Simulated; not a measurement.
**CH3+ (singlet): one geometry, many settings at scale of all distances = 1.000**

What do other methods and options give for CH3+ (singlet) at this geometry, and how long do they take?

Method: the settings change from run to run; program: unnamed code, Gaussian basis.

13 further runs of the same task are left out: 1 for a mislabelled method, 9 that didn't finish, 3 set aside as unsound or not needed.

**1. The system**

The geometry derives from a PBE0/def2-TZVP stationary point (not a proven minimum). All distances are scaled together.

4 atoms, charge 1, spin multiplicity 1.

Atoms are counted from 1 here; the program's logs count them from 0.

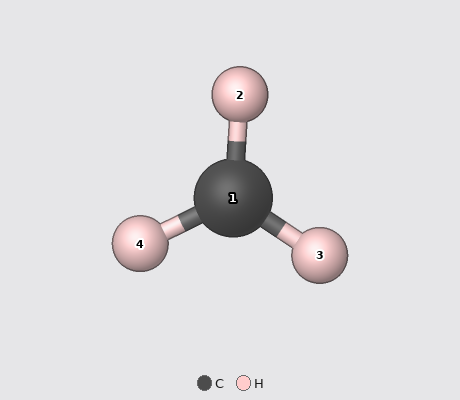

The geometry (carbon dark grey, hydrogen pink); atoms are numbered from 1 in the order of the file.

**2. CCSDT on RHF/cc-pVDZ**

File in.yaml:

```yaml
crystal:
  periodic: [false, false, false]
  atoms:
    - {symbol: C, position_ang: [0.000000, 0.000000, 0.000000]}
    - {symbol: H, position_ang: [1.093152, 0.013897, -0.000233]}
    - {symbol: H, position_ang: [-0.558612, 0.939744, -0.002802]}
    - {symbol: H, position_ang: [-0.534540, -0.953642, 0.003036]}
basis:
  gaussian: {orbitals: cc-pVDZ, point_charges: [{charge: 0.50, position_ang: [4.256, -0.778, 0.141]}]}
total_charge: 1
magnetization: {spin_polarized: false}
hamiltonian: {pseudopotentials: {relativity: none}}
correlation: {method: ccsdt, electrons: outside_noble_gas}
output: {forces: true}
```

Launch:

```sh
$ dft run in.yaml --threads 1 --pin off --events-out ev --progress --plain --max-ram 2393MiB
```

What it wrote (excerpt; [...] marks lines left out):

```text
Functional definition: HF
  name "HF"
  cite "Fock, Z. Phys. 61, 126 (1930) doi:10.1007/BF01340294"
  parent pbe
[...]
512 factors; integrals over basis functions are off by at most 2.0e-7 eV
[...]
mean field -1065.97853814 eV, -39.1739887304 hartree, gradient 9.0e-7 eV, S^2 0.000000; 0 other end points of the search recorded, 0 dependent functions left out
1 core orbitals not correlated: weight in the atoms' cores, before any rotation towards them, 1.000 or more for the frozen orbitals, at most 0.000 for the correlated occupied ones
reference -1065.97853814 eV, -39.1739887304 hartree; 3, 3 occupied and 25, 25 virtual orbitals, 512 factors
second order -2.88451031 eV of doubles, -0.00000000 eV of singles
cycle   1  -3.37038476 eV  change   -4.9e-1 eV  update   4.2e-2
[...]
cycle  10  -3.58963534 eV  change   -3.9e-7 eV  update   5.2e-7
[...]
Total energy: -1069.56817347 eV, -39.3059053958 hartree
Atom 0 at     0.000000     0.000000     0.000000 Å, force    -0.134394     0.007378    -0.006218 eV/Å
Atom 1 at     1.093152     0.013897    -0.000233 Å, force     0.237612     0.055903    -0.005142 eV/Å
Atom 2 at    -0.558612     0.939744    -0.002802 Å, force    -0.242476     0.426429    -0.002633 eV/Å
Atom 3 at    -0.534540    -0.953642     0.003036 Å, force    -0.249560    -0.411693     0.000149 eV/Å
Dipole moment:    -0.040740     0.005359    -0.000681 e Å
```

Run time: 1.7 s. Hardware: 1 thread of Arm Neoverse V1, shared host.

From the report: correlation -3.5896 eV; T1 0.004; largest double amplitude 0.06.

**3. NEVPT4(SD)(8,5)/6-31G***

File in.yaml:

```yaml
crystal:
  periodic: [false, false, false]
  atoms:
    - {symbol: C, position_ang: [0.000000, 0.000000, 0.000000]}
    - {symbol: H, position_ang: [1.093152, 0.013897, -0.000233]}
    - {symbol: H, position_ang: [-0.558612, 0.939744, -0.002802]}
    - {symbol: H, position_ang: [-0.534540, -0.953642, 0.003036]}
basis:
  gaussian: {orbitals: "6-31G*", point_charges: [{charge: -1.00, position_ang: [6.010, 0.673, 0.021]}]}
total_charge: 1
correlation: {method: fic_nevpt4_sd, electrons: all, active_space: {window: {electrons: 8, orbitals: 5}, states: [{multiplicity: 1, weights: [0.5, 1]}, {multiplicity: 3, weights: [1]}]}}
accuracy: high
```

Launched as before.

What it wrote (excerpt; [...] marks lines left out):

```text
Functional definition: HF
  name "HF"
  cite "Fock, Z. Phys. 61, 126 (1930) doi:10.1007/BF01340294"
  parent pbe
[...]
420 factors; integrals over basis functions are off by at most 2.7e-9 eV
[...]
mean field -1069.91366278 eV, -39.3186018935 hartree, gradient 4.3e-8 eV, S^2 0.000000; 0 other end points of the search recorded, 0 dependent functions left out
reference -1069.91366278 eV, -39.3186018935 hartree; 4, 4 occupied and 17, 17 virtual orbitals, 420 factors
state -1069.86834987 eV, -39.3169366751 hartree
state -1063.69734555 eV, -39.0901564490 hartree
state -1069.86834987 eV, -39.3169366751 hartree; corrected -1073.13791660 eV, -39.4370910360 hartree
state -1063.69734555 eV, -39.0901564490 hartree; corrected -1067.16239699 eV, -39.2174947406 hartree
state -1064.89264214 eV, -39.1340827886 hartree
state -1064.89264214 eV, -39.1340827886 hartree; corrected -1068.09647818 eV, -39.2518215913 hartree
Total energy: -1068.73113339 eV, -39.2751447400 hartree
```

Run time: 0.33 s. Hardware: 1 thread of Arm Neoverse V1, shared host.

From the report: 25 determinants; active occupations (of the averaged states) 2.00, 2.00, 2.00, 1.20, 0.80.

**4. CCSDT(Q) on RHF/6-31G**

File in.yaml:

```yaml
crystal:
  periodic: [false, false, false]
  atoms:
    - {symbol: C, position_ang: [0.000000, 0.000000, 0.000000]}
    - {symbol: H, position_ang: [1.093152, 0.013897, -0.000233]}
    - {symbol: H, position_ang: [-0.558612, 0.939744, -0.002802]}
    - {symbol: H, position_ang: [-0.534540, -0.953642, 0.003036]}
basis:
  gaussian: {orbitals: 6-31G}
total_charge: 1
magnetization: {spin_polarized: false}
correlation: {method: ccsdt_q, electrons: valence}
```

Same command.

What it wrote (excerpt; [...] marks lines left out):

```text
Functional definition: HF
  name "HF"
  cite "Fock, Z. Phys. 61, 126 (1930) doi:10.1007/BF01340294"
  parent pbe
[...]
336 factors; integrals over basis functions are off by at most 8.1e-8 eV
[...]
mean field -1067.11328391 eV, -39.2156898682 hartree, gradient 2.9e-6 eV, S^2 0.000000; 1 other end points of the search recorded, 0 dependent functions left out
1 core orbitals not correlated: weight in the atoms' cores, before any rotation towards them, 1.000 or more for the frozen orbitals, at most 0.000 for the correlated occupied ones
reference -1067.11328391 eV, -39.2156898682 hartree; 3, 3 occupied and 11, 11 virtual orbitals, 336 factors
second order -1.78381919 eV of doubles, -0.00000000 eV of singles
cycle   1  -2.13006862 eV  change   -3.5e-1 eV  update   3.8e-2
[...]
cycle   9  -2.29116898 eV  change    3.0e-7 eV  update   6.0e-7
perturbative correction -0.00125281 eV, -0.0000460400 hartree
Total energy: -1069.40570570 eV, -39.2999348151 hartree
```

It took 0.33 s on 1 thread of Arm Neoverse V1, shared host.

From the report: correlation -2.2924 eV; T1 0.004; largest double amplitude 0.07.

**5. BCCD(T)/cc-pVTZ-DK**

in.yaml: that of step 4 with these lines changed.

```diff
@@ -8,5 +8,8 @@
 basis:
-  gaussian: {orbitals: 6-31G}
+  gaussian: {orbitals: cc-pVTZ-DK}
 total_charge: 1
 magnetization: {spin_polarized: false}
-correlation: {method: ccsdt_q, electrons: valence}
+hamiltonian: {xc: {name: r2SCAN}}
+correlation: {method: bccd_t, electrons: all}
+accuracy: high
+scf: {omitted_lower_state_checks: [cluster_reference]}
```

Same command.

What it wrote (excerpt; [...] marks lines left out):

```text
Functional definition: r2SCAN
  name "r2SCAN"
  cite "Furness, Kaplan, Ning, Perdew & Sun, J. Phys. Chem. Lett. 11, 8208 (2020) doi:10.1021/acs.jpclett.0c02405"
  cite "Furness, Kaplan, Ning, Perdew & Sun, J. Phys. Chem. Lett. 11, 9248 (2020) doi:10.1021/acs.jpclett.0c03077"
  parent r2scan
[...]
1185 factors; integrals over basis functions are off by at most 3.3e-9 eV
[...]
mean field -1074.08658063 eV, -39.4719537960 hartree, gradient 3.8e-8 eV, S^2 0.000000; 0 other end points of the search recorded, 0 dependent functions left out
reference -1068.26596173 eV, -39.2580499967 hartree; 4, 4 occupied and 68, 68 virtual orbitals, 1185 factors
second order -4.05607579 eV of doubles, -0.09568263 eV of singles
cycle   1  -4.55952180 eV  change   -4.1e-1 eV  update   3.8e-2
[...]
cycle  17  -4.70565552 eV  change   5.1e-10 eV  update  3.9e-10
perturbative correction -0.08916858 eV, -0.0032768849 hartree
Total energy: -1073.06078583 eV, -39.4342565325 hartree
Relativity: scalar
Checks for a lower state left out: cluster_reference
```

Wall time 6.5 s (1 thread of Arm Neoverse V1, shared host); peak memory 0.34 GiB.

From the report: correlation -4.7948 eV; largest double amplitude 0.05.

**6. BCCD on RHF/def2-SVPD**

in.yaml: that of step 5 with these lines changed.

```diff
@@ -8,8 +8,5 @@
 basis:
-  gaussian: {orbitals: cc-pVTZ-DK}
+  gaussian: {orbitals: def2-SVPD}
 total_charge: 1
 magnetization: {spin_polarized: false}
-hamiltonian: {xc: {name: r2SCAN}}
-correlation: {method: bccd_t, electrons: all}
-accuracy: high
-scf: {omitted_lower_state_checks: [cluster_reference]}
+correlation: {method: bccd, electrons: valence, diis_vectors: 1}
```

The command is unchanged.

What it wrote (excerpt; [...] marks lines left out):

```text
Functional definition: HF
  name "HF"
  cite "Fock, Z. Phys. 61, 126 (1930) doi:10.1007/BF01340294"
  parent pbe
[...]
439 factors; integrals over basis functions are off by at most 1.2e-3 eV
[...]
mean field -1066.75194072 eV, -39.2024107510 hartree, gradient 2.0e-6 eV, S^2 0.000000; 0 other end points of the search recorded, 0 dependent functions left out
1 core orbitals not correlated: weight in the atoms' cores, before any rotation towards them, 1.000 or more for the frozen orbitals, at most 0.000 for the correlated occupied ones
reference -1066.75194072 eV, -39.2024107510 hartree; 3, 3 occupied and 40, 40 virtual orbitals, 439 factors
second order -3.00404319 eV of doubles, -0.00000000 eV of singles
cycle   1  -3.48261880 eV  change   -4.8e-1 eV  update   3.9e-2
[...]
cycle   9  -3.63457724 eV  change    1.7e-6 eV  update   1.8e-6
Total energy: -1070.38651796 eV, -39.3359790008 hartree
```

Wall time 0.45 s (1 thread of Arm Neoverse V1, shared host).

From the report: correlation -3.6346 eV; largest double amplitude 0.06.

**7. CCSD(T) on UHF/cc-pVDZ**

in.yaml: that of step 6 with these lines changed.

```diff
@@ -8,5 +8,7 @@
 basis:
-  gaussian: {orbitals: def2-SVPD}
+  gaussian: {orbitals: cc-pVDZ}
 total_charge: 1
-magnetization: {spin_polarized: false}
-correlation: {method: bccd, electrons: valence, diis_vectors: 1}
+magnetization: {spin_polarized: true, initial_magnetization: 0}
+correlation: {method: ccsd_t, electrons: outside_noble_gas}
+scf: {lower_state_search: off}
+output: {forces: true}
```

The command is unchanged.

What it wrote (excerpt; [...] marks lines left out):

```text
Functional definition: HF
  name "HF"
  cite "Fock, Z. Phys. 61, 126 (1930) doi:10.1007/BF01340294"
  parent pbe
[...]
259 factors; integrals over basis functions are off by at most 1.5e-3 eV
[...]
mean field -1067.65841048 eV, -39.2357229004 hartree, gradient 6.3e-7 eV, S^2 0.000000; 0 other end points of the search recorded, 0 dependent functions left out
1 core orbitals not correlated: weight in the atoms' cores, before any rotation towards them, 1.000 or more for the frozen orbitals, at most 0.000 for the correlated occupied ones
reference -1067.65841048 eV, -39.2357229004 hartree; 3, 3 occupied and 25, 25 virtual orbitals, 259 factors
second order -2.88422935 eV of doubles, -0.00000000 eV of singles
cycle   1  -3.36993323 eV  change   -4.9e-1 eV  update   4.0e-2
[...]
cycle   8  -3.52933204 eV  change    1.5e-6 eV  update   1.5e-6
perturbative correction -0.05014592 eV, -0.0018428285 hartree
[...]
Total energy: -1071.23788844 eV, -39.3672662889 hartree
Atom 0 at     0.000000     0.000000     0.000000 Å, force    -0.000002    -0.000000     0.000000 eV/Å
Atom 1 at     1.093152     0.013897    -0.000233 Å, force     0.426547     0.005423    -0.000091 eV/Å
Atom 2 at    -0.558612     0.939744    -0.002802 Å, force    -0.217969     0.366685    -0.001093 eV/Å
Atom 3 at    -0.534540    -0.953642     0.003036 Å, force    -0.208576    -0.372107     0.001185 eV/Å
Dipole moment:    -0.000000    -0.000000     0.000000 e Å
Checks for a lower state left out: starts, cluster_reference, orbital_swaps, neighbouring_geometries, increment
```

Wall time 0.69 s (1 thread of Arm Neoverse V1, shared host).

From the report: ⟨S²⟩ of the determinant 0.000 (pure singlet: 0.00); correlation -3.5795 eV; T1 0.004; largest double amplitude 0.06.

**8. CCSDT on UHF/6-31++G****

in.yaml: that of step 7 with these lines changed.

```diff
@@ -8,7 +8,5 @@
 basis:
-  gaussian: {orbitals: cc-pVDZ}
+  gaussian: {orbitals: "6-31++G**"}
 total_charge: 1
 magnetization: {spin_polarized: true, initial_magnetization: 0}
-correlation: {method: ccsd_t, electrons: outside_noble_gas}
-scf: {lower_state_search: off}
-output: {forces: true}
+correlation: {method: ccsdt, electrons: outside_noble_gas}
```

Launched as before.

What it wrote (excerpt; [...] marks lines left out):

```text
Functional definition: HF
  name "HF"
  cite "Fock, Z. Phys. 61, 126 (1930) doi:10.1007/BF01340294"
  parent pbe
[...]
620 factors; integrals over basis functions are off by at most 2.4e-7 eV
[...]
mean field -1067.68389022 eV, -39.2366592635 hartree, gradient 9.3e-7 eV, S^2 0.000000; 0 other end points of the search recorded, 0 dependent functions left out
1 core orbitals not correlated: weight in the atoms' cores, before any rotation towards them, 1.000 or more for the frozen orbitals, at most 0.000 for the correlated occupied ones
reference -1067.68389022 eV, -39.2366592635 hartree; 3, 3 occupied and 33, 33 virtual orbitals, 620 factors
second order -3.01230347 eV of doubles, -0.00000000 eV of singles
cycle   1  -3.46004276 eV  change   -4.5e-1 eV  update   4.0e-2
[...]
cycle  10  -3.66540856 eV  change    6.2e-7 eV  update   6.4e-7
Total energy: -1071.34929878 eV, -39.3713605435 hartree
```

Wall time 2.4 s (1 thread of Arm Neoverse V1, shared host).

From the report: ⟨S²⟩ of the determinant 0.000 (pure singlet: 0.00); correlation -3.6654 eV; T1 0.004; largest double amplitude 0.06.

**9. BCCD on RHF/cc-pVDZ**

in.yaml: that of step 8 with these lines changed.

```diff
@@ -8,5 +8,6 @@
 basis:
-  gaussian: {orbitals: "6-31++G**"}
+  gaussian: {orbitals: cc-pVDZ}
 total_charge: 1
-magnetization: {spin_polarized: true, initial_magnetization: 0}
-correlation: {method: ccsdt, electrons: outside_noble_gas}
+magnetization: {spin_polarized: false}
+correlation: {method: bccd, electrons: outside_noble_gas, diis_vectors: 12}
+accuracy: high
```

The command is unchanged.

What it wrote (excerpt; [...] marks lines left out):

```text
Functional definition: HF
  name "HF"
  cite "Fock, Z. Phys. 61, 126 (1930) doi:10.1007/BF01340294"
  parent pbe
[...]
602 factors; integrals over basis functions are off by at most 3.0e-9 eV
[...]
mean field -1067.65841250 eV, -39.2357229745 hartree, gradient 1.5e-8 eV, S^2 0.000000; 0 other end points of the search recorded, 0 dependent functions left out
1 core orbitals not correlated: weight in the atoms' cores, before any rotation towards them, 1.000 or more for the frozen orbitals, at most 0.000 for the correlated occupied ones
reference -1067.65841250 eV, -39.2357229745 hartree; 3, 3 occupied and 25, 25 virtual orbitals, 602 factors
second order -2.88424246 eV of doubles, -0.00000000 eV of singles
cycle   1  -3.37189927 eV  change   -4.9e-1 eV  update   4.0e-2
[...]
cycle  17  -3.52852619 eV  change   2.7e-10 eV  update  2.7e-10
Total energy: -1071.18693869 eV, -39.3653939204 hartree
```

Wall time 0.45 s (1 thread of Arm Neoverse V1, shared host).

From the report: correlation -3.5285 eV; largest double amplitude 0.06.

**10. NEVPT2(4,3)/STO-3G**

in.yaml: that of step 9 with these lines changed.

```diff
@@ -8,6 +8,4 @@
 basis:
-  gaussian: {orbitals: cc-pVDZ}
+  gaussian: {orbitals: STO-3G}
 total_charge: 1
-magnetization: {spin_polarized: false}
-correlation: {method: bccd, electrons: outside_noble_gas, diis_vectors: 12}
-accuracy: high
+correlation: {method: sc_nevpt2, electrons: outside_noble_gas, active_space: {window: {electrons: 4, orbitals: 3}}}
```

The command is unchanged.

What it wrote (excerpt; [...] marks lines left out):

```text
Functional definition: HF
  name "HF"
  cite "Fock, Z. Phys. 61, 126 (1930) doi:10.1007/BF01340294"
  parent pbe
[...]
100 factors; integrals over basis functions are off by at most 6.2e-6 eV
[...]
mean field -1055.19425774 eV, -38.7776737356 hartree, gradient 4.7e-6 eV, S^2 0.000000; 0 other end points of the search recorded, 0 dependent functions left out
reference -1055.19425774 eV, -38.7776737356 hartree; 4, 4 occupied and 4, 4 virtual orbitals, 100 factors
state -1055.58521867 eV, -38.7920412848 hartree
state -1055.58521867 eV, -38.7920412848 hartree; corrected -1056.36980842 eV, -38.8208744262 hartree
state -1055.42465946 eV, -38.7861408425 hartree
state -1055.42465946 eV, -38.7861408425 hartree; corrected -1056.28580301 eV, -38.8177872844 hartree
state -1055.58521867 eV, -38.7920412848 hartree; corrected -1056.36980842 eV, -38.8208744262 hartree
Total energy: -1056.36980842 eV, -38.8208744262 hartree
```

Run time: 0.09 s. Hardware: 1 thread of Arm Neoverse V1, shared host.

From the report: 9 determinants; active occupations 2.00, 1.98, 0.02.

**11. The runs in one table**

Where basis and cores are those of an earlier FCI/cc-pVDZ run (-1071.2493 eV), and the state is the same kind, the miss against it is given.

```tsv
level	correlated	functions	energy (eV)	from FCI (meV)	time
CCSDT on RHF/cc-pVDZ (beside a point charge)	outside noble gas	29	-1069.5682		1.7 s
NEVPT4(SD)(8,5)/6-31G* (mean of several states, beside a point charge)	all	21	-1068.7311		0.33 s
CCSDT(Q) on RHF/6-31G	valence	15	-1069.4057		0.33 s
BCCD(T)/cc-pVTZ-DK (on r2SCAN orbitals)	all	72	-1073.0608		6.5 s
BCCD on RHF/def2-SVPD	valence	44	-1070.3865		0.45 s
CCSD(T) on UHF/cc-pVDZ	outside noble gas	29	-1071.2379	11.4	0.69 s
CCSDT on UHF/6-31++G**	outside noble gas	37	-1071.3493		2.4 s
BCCD on RHF/cc-pVDZ	outside noble gas	29	-1071.1869	62.3	0.45 s
NEVPT2(4,3)/STO-3G	outside noble gas	8	-1056.3698		0.09 s
```

**12. Summary of results**

```
quantity                                           value
    runs                                               9
quickest                      NEVPT2(4,3)/STO-3G, 0.09 s
 slowest  BCCD(T)/cc-pVTZ-DK (on r2SCAN orbitals), 6.5 s
```

**Reading.** Total energies in different bases, with other cores or another treatment of relativity can't be set against each other. BCCD(T)/cc-pVTZ-DK (on r2SCAN orbitals) took 73 times as long as NEVPT2(4,3)/STO-3G; the jobs differ in more than the method. Among the correlated runs with a miss given, it spans +11 to +62 meV.
